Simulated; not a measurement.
**CH4 (singlet): one geometry, many settings**

Aim: run CH4 (singlet) at one geometry under a spread of methods and options, and see what each costs and gives.

Computed with an electronic-structure code, Gaussian basis. Level: the settings change from run to run.

10 further runs of the same task are left out: 3 that didn't finish, 7 set aside as unsound or not needed.

## 1. The system

The geometry is a PBE0/def2-TZVP stationary point (not a proven minimum).

5 atoms, charge 0, spin multiplicity 1.

Atoms are counted from 1 here; the program's logs count them from 0.

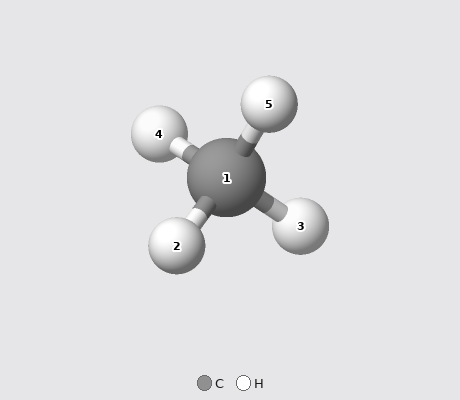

The structure; carbon grey, hydrogen white; atoms are numbered from 1 in the order of the file.

## 2. CISD/def2-SVP

in.yaml

```yaml
crystal:
  periodic: [false, false, false]
  atoms:
    - {symbol: C, position_ang: [0.000000, 0.000000, 0.000000]}
    - {symbol: H, position_ang: [0.628037, 0.630011, 0.629222]}
    - {symbol: H, position_ang: [-0.631581, -0.626732, 0.628949]}
    - {symbol: H, position_ang: [-0.626594, 0.628165, -0.632497]}
    - {symbol: H, position_ang: [0.630138, -0.631444, -0.625675]}
basis:
  gaussian: {orbitals: def2-SVP}
correlation: {active_space: {ras: {orbitals: [5, 0, 29], electrons: 10, max_holes: 2, max_particles: 2}, fixed_orbitals: true}}
scf: {lower_state_search: full}
```

Launch:

```sh
$ dft run in.yaml --threads 1 --pin off --events-out ev --progress --plain --max-ram 2393MiB
```

What it wrote:

```text
Functional definition: HF
  name "HF"
  cite "Fock, Z. Phys. 61, 126 (1930) doi:10.1007/BF01340294"
  parent pbe
  exchange = exact_x
  correlation = 0
360 factors; integrals over basis functions are off by at most 7.3e-4 eV
mean field evaluation 1: about -1092.1176 eV, gradient 1.9e1 eV
mean field evaluation 2: about -1092.1180 eV, gradient 1.9e1 eV
mean field evaluation 4: about -1093.0511 eV, gradient 1.4e0 eV
mean field evaluation 8: about -1093.0590 eV, gradient 2.5e-6 eV
mean field -1093.05900792 eV, -40.1691776389 hartree, gradient 4.9e-6 eV, S^2 0.000000; 0 other end points of the search recorded, 0 dependent functions left out
reference -1093.05900792 eV, -40.1691776389 hartree; 5, 5 occupied and 29, 29 virtual orbitals, 360 factors
state -1097.94227094 eV, -40.3486342452 hartree
Total energy: -1097.94227094 eV, -40.3486342452 hartree
```

Wall time 0.6 s (1 thread of Arm Neoverse V2, shared host).

From the report: 7,818 determinants.

## 3. CCSD(T)/cc-pVTZ

in.yaml, as its differences from that of step 2:

```diff
@@ -9,4 +9,6 @@
 basis:
-  gaussian: {orbitals: def2-SVP}
-correlation: {active_space: {ras: {orbitals: [5, 0, 29], electrons: 10, max_holes: 2, max_particles: 2}, fixed_orbitals: true}}
-scf: {lower_state_search: full}
+  gaussian: {orbitals: cc-pVTZ}
+magnetization: {spin_polarized: false}
+hamiltonian: {xc: {name: PBE}}
+correlation: {method: ccsd_t, electrons: outside_noble_gas}
+output: {forces: true}
```

Launched as before.

What it wrote:

```text
Functional definition: PBE
  name "PBE"
  cite "Perdew, Burke & Ernzerhof, Phys. Rev. Lett. 77, 3865 (1996) doi:10.1103/PhysRevLett.77.3865"
  parent pbe
  parameter kappa = 0.804
  parameter beta = 0.06672455060314922
  exchange = pbe_x(kappa = kappa, mu = beta*pi^2/3)
  correlation = pbe_c(beta = beta)
464 factors; integrals over basis functions are off by at most 8.8e-4 eV
mean field evaluation 1: about -1093.8863 eV, gradient 5.7e1 eV
mean field evaluation 2: about -1093.8813 eV, gradient 5.7e1 eV
mean field evaluation 4: about -1100.9941 eV, gradient 5.0e0 eV
mean field evaluation 8: about -1101.0626 eV, gradient 2.4e-2 eV
mean field -1101.06256292 eV, -40.4633028602 hartree, gradient 2.8e-6 eV, S^2 0.000000; 0 other end points of the search recorded, 0 dependent functions left out
1 core orbitals not correlated: weight in the atoms' cores, before any rotation towards them, 1.000 or more for the frozen orbitals, at most 0.000 for the correlated occupied ones
reference -1094.02903624 eV, -40.2048255224 hartree; 4, 4 occupied and 81, 81 virtual orbitals, 464 factors
second order -5.54223506 eV of doubles, -0.17412063 eV of singles
cycle   1  -5.97340277 eV  change   -2.6e-1 eV  update   4.4e-2
cycle   2  -6.10589726 eV  change   -1.3e-1 eV  update   1.2e-2
cycle   3  -6.13159378 eV  change   -2.6e-2 eV  update   4.2e-3
cycle   4  -6.13142126 eV  change    1.7e-4 eV  update   8.5e-4
cycle   5  -6.13170432 eV  change   -2.8e-4 eV  update   1.8e-4
cycle   6  -6.13168429 eV  change    2.0e-5 eV  update   4.0e-5
cycle   7  -6.13170035 eV  change   -1.6e-5 eV  update   7.8e-6
cycle   8  -6.13170179 eV  change   -1.4e-6 eV  update   1.4e-6
perturbative correction -0.18538436 eV, -0.0068127497 hartree
the calculation of the forces begins
mean field evaluation 16: about -1094.0314 eV, gradient 1.5e1 eV
Total energy: -1100.34612240 eV, -40.4369741569 hartree
Atom 0 at     0.000000     0.000000     0.000000 Å, force     0.000000     0.000000     0.000001 eV/Å
Atom 1 at     0.628037     0.630011     0.629222 Å, force    -0.008869    -0.008897    -0.008882 eV/Å
Atom 2 at    -0.631581    -0.626732     0.628949 Å, force     0.008919     0.008850    -0.008878 eV/Å
Atom 3 at    -0.626594     0.628165    -0.632497 Å, force     0.008843    -0.008865     0.008928 eV/Å
Atom 4 at     0.630138    -0.631444    -0.625675 Å, force    -0.008893     0.008912     0.008832 eV/Å
Dipole moment:     0.000000    -0.000000    -0.000000 e Å
```

Run time: 5.5 s. Hardware: 1 thread of Arm Neoverse V2, shared host; peak memory 0.3 GiB.

From the report: correlation -6.3171 eV; T1 0.010; largest double amplitude 0.03. The orbitals are Kohn-Sham ones, so correlation energy and T1 don't compare with those on Hartree-Fock orbitals.

## 4. NEVPT4(SD)(4,7)/6-31G

in.yaml, as its differences from that of step 3:

```diff
@@ -9,6 +9,3 @@
 basis:
-  gaussian: {orbitals: cc-pVTZ}
-magnetization: {spin_polarized: false}
-hamiltonian: {xc: {name: PBE}}
-correlation: {method: ccsd_t, electrons: outside_noble_gas}
-output: {forces: true}
+  gaussian: {orbitals: 6-31G}
+correlation: {method: fic_nevpt4_sd, electrons: all, active_space: {window: {electrons: 4, orbitals: 7}}}
```

The command is unchanged.

What it wrote:

```text
Functional definition: HF
  name "HF"
  cite "Fock, Z. Phys. 61, 126 (1930) doi:10.1007/BF01340294"
  parent pbe
  exchange = exact_x
  correlation = 0
255 factors; integrals over basis functions are off by at most 2.2e-4 eV
mean field evaluation 1: about -1092.7205 eV, gradient 1.6e1 eV
mean field evaluation 2: about -1092.7151 eV, gradient 1.6e1 eV
mean field evaluation 4: about -1093.3609 eV, gradient 1.1e0 eV
mean field evaluation 8: about -1093.3644 eV, gradient 2.8e-6 eV
mean field -1093.36436618 eV, -40.1803993483 hartree, gradient 4.1e-6 eV, S^2 0.000000; 0 other end points of the search recorded, 0 dependent functions left out
reference -1093.36436618 eV, -40.1803993483 hartree; 5, 5 occupied and 12, 12 virtual orbitals, 255 factors
state -1094.61203299 eV, -40.2262502578 hartree
state -1094.61203299 eV, -40.2262502578 hartree; corrected -1096.60021816 eV, -40.2993147149 hartree
Total energy: -1096.60021816 eV, -40.2993147149 hartree
```

It took 1.4 s on 1 thread of Arm Neoverse V2, shared host.

From the report: 135 determinants; active occupations 1.98, 1.98, 0.02, 0.02, 0.00, 0.00, 0.00.

## 5. MP2 on UHF/6-31++G**

in.yaml, as its differences from that of step 4:

```diff
@@ -9,3 +9,4 @@
 basis:
-  gaussian: {orbitals: 6-31G}
-correlation: {method: fic_nevpt4_sd, electrons: all, active_space: {window: {electrons: 4, orbitals: 7}}}
+  gaussian: {orbitals: "6-31++G**"}
+magnetization: {spin_polarized: true, initial_magnetization: 0}
+correlation: {method: mp2, electrons: all}
```

Same command.

What it wrote:

```text
Functional definition: HF
  name "HF"
  cite "Fock, Z. Phys. 61, 126 (1930) doi:10.1007/BF01340294"
  parent pbe
  exchange = exact_x
  correlation = 0
403 factors; integrals over basis functions are off by at most 3.6e-4 eV
mean field evaluation 1: about -1092.5018 eV, gradient 1.7e1 eV
mean field evaluation 2: about -1092.5019 eV, gradient 1.7e1 eV
mean field evaluation 4: about -1093.9438 eV, gradient 1.0e0 eV
mean field evaluation 8: about -1093.9543 eV, gradient 8.4e-7 eV
mean field -1093.95433313 eV, -40.2020802336 hartree, gradient 2.3e-6 eV, S^2 0.000000; 0 other end points of the search recorded, 0 dependent functions left out
reference -1093.95433313 eV, -40.2020802336 hartree; 5, 5 occupied and 38, 38 virtual orbitals, 403 factors
second order -4.60637278 eV of doubles, -0.00000000 eV of singles
Total energy: -1098.56070591 eV, -40.3713613110 hartree
```

Wall time 0.12 s (1 thread of Arm Neoverse V2, shared host).

From the report: ⟨S²⟩ of the determinant 0.000 (pure singlet: 0.00).

## 6. NEVPT2(4,6)/STO-3G

in.yaml, as its differences from that of step 5:

```diff
@@ -9,4 +9,4 @@
 basis:
-  gaussian: {orbitals: "6-31++G**"}
-magnetization: {spin_polarized: true, initial_magnetization: 0}
-correlation: {method: mp2, electrons: all}
+  gaussian: {orbitals: STO-3G}
+correlation: {method: sc_nevpt2, electrons: all, active_space: {window: {electrons: 4, orbitals: 6}, states: [{multiplicity: 1, weights: [1, 1, 0.5]}]}}
+accuracy: high
```

Same command.

What it wrote:

```text
Functional definition: HF
  name "HF"
  cite "Fock, Z. Phys. 61, 126 (1930) doi:10.1007/BF01340294"
  parent pbe
  exchange = exact_x
  correlation = 0
125 factors; integrals over basis functions are off by at most 4.1e-9 eV
mean field evaluation 1: about -1080.8489 eV, gradient 5.9e0 eV
mean field evaluation 2: about -1080.8825 eV, gradient 5.8e0 eV
mean field evaluation 4: about -1081.0191 eV, gradient 1.5e-1 eV
mean field evaluation 8: about -1081.0191 eV, gradient 1.6e-4 eV
mean field -1081.01905197 eV, -39.7267174187 hartree, gradient 2.3e-8 eV, S^2 0.000000; 0 other end points of the search recorded, 0 dependent functions left out
reference -1081.01905197 eV, -39.7267174187 hartree; 5, 5 occupied and 4, 4 virtual orbitals, 125 factors
state -1081.85781646 eV, -39.7575414455 hartree
state -1059.95376217 eV, -38.9525822972 hartree
state -1059.74850966 eV, -38.9450394066 hartree
state -1081.85781646 eV, -39.7575414455 hartree; corrected -1082.73791336 eV, -39.7898844097 hartree
state -1059.95376217 eV, -38.9525822972 hartree; corrected -1060.90093698 eV, -38.9873903294 hartree
state -1059.74850966 eV, -38.9450394066 hartree; corrected -1060.66687291 eV, -38.9787886335 hartree
Total energy: -1069.58891471 eV, -39.3066676224 hartree
```

Wall time 0.12 s (1 thread of Arm Neoverse V2, shared host).

From the report: 65 determinants; active occupations (of the averaged states) 1.78, 1.57, 0.22, 0.21, 0.20, 0.01.

## 7. BCCD on UHF/cc-pVDZ

in.yaml, as its differences from that of step 6:

```diff
@@ -9,4 +9,5 @@
 basis:
-  gaussian: {orbitals: STO-3G}
-correlation: {method: sc_nevpt2, electrons: all, active_space: {window: {electrons: 4, orbitals: 6}, states: [{multiplicity: 1, weights: [1, 1, 0.5]}]}}
-accuracy: high
+  gaussian: {orbitals: cc-pVDZ}
+magnetization: {spin_polarized: true, initial_magnetization: 0}
+correlation: {method: bccd, electrons: all, diis_vectors: 1}
+output: {forces: true}
```

The command is unchanged.

What it wrote:

```text
Functional definition: HF
  name "HF"
  cite "Fock, Z. Phys. 61, 126 (1930) doi:10.1007/BF01340294"
  parent pbe
  exchange = exact_x
  correlation = 0
301 factors; integrals over basis functions are off by at most 8.7e-4 eV
mean field evaluation 1: about -1092.9423 eV, gradient 1.3e1 eV
mean field evaluation 2: about -1092.9422 eV, gradient 1.3e1 eV
mean field evaluation 4: about -1093.8544 eV, gradient 9.8e-1 eV
mean field evaluation 8: about -1093.8626 eV, gradient 1.1e-6 eV
mean field evaluation 16: about -1093.8626 eV, gradient 1.4e-3 eV
mean field -1093.86256563 eV, -40.1987078403 hartree, gradient 1.1e-6 eV, S^2 0.000000; 1 other end points of the search recorded, 0 dependent functions left out
reference -1093.86256563 eV, -40.1987078403 hartree; 5, 5 occupied and 29, 29 virtual orbitals, 301 factors
second order -4.46570085 eV of doubles, -0.00000000 eV of singles
cycle   1  -4.94353825 eV  change   -4.8e-1 eV  update   4.1e-2
cycle   2  -5.08299944 eV  change   -1.4e-1 eV  update   1.3e-2
cycle   3  -5.09429105 eV  change   -1.1e-2 eV  update   3.4e-3
cycle   4  -5.09627172 eV  change   -2.0e-3 eV  update   1.0e-3
cycle   5  -5.09649435 eV  change   -2.2e-4 eV  update   4.0e-4
cycle   6  -5.09688459 eV  change   -3.9e-4 eV  update   1.6e-4
cycle   7  -5.09697330 eV  change   -8.9e-5 eV  update   6.3e-5
cycle   8  -5.09702921 eV  change   -5.6e-5 eV  update   2.1e-5
cycle   9  -5.09703644 eV  change   -7.2e-6 eV  update   8.3e-6
cycle  10  -5.09704431 eV  change   -7.9e-6 eV  update   3.3e-6
the calculation of the forces begins
Total energy: -1098.95960994 eV, -40.3860207639 hartree
Atom 0 at     0.000000     0.000000     0.000000 Å, force    -0.000000     0.000000     0.000001 eV/Å
Atom 1 at     0.628037     0.630011     0.629222 Å, force     0.245976     0.246749     0.246443 eV/Å
Atom 2 at    -0.631581    -0.626732     0.628949 Å, force    -0.247364    -0.245464     0.246336 eV/Å
Atom 3 at    -0.626594     0.628165    -0.632497 Å, force    -0.245416     0.246031    -0.247726 eV/Å
Atom 4 at     0.630138    -0.631444    -0.625675 Å, force     0.246804    -0.247316    -0.245054 eV/Å
Dipole moment:     0.000000     0.000000    -0.000000 e Å
```

Run time: 1.1 s. Hardware: 1 thread of Arm Neoverse V2, shared host.

From the report: ⟨S²⟩ of the determinant 0.000 (pure singlet: 0.00); correlation -5.0970 eV; largest double amplitude 0.03.

(Continued in part 2 of 2.)
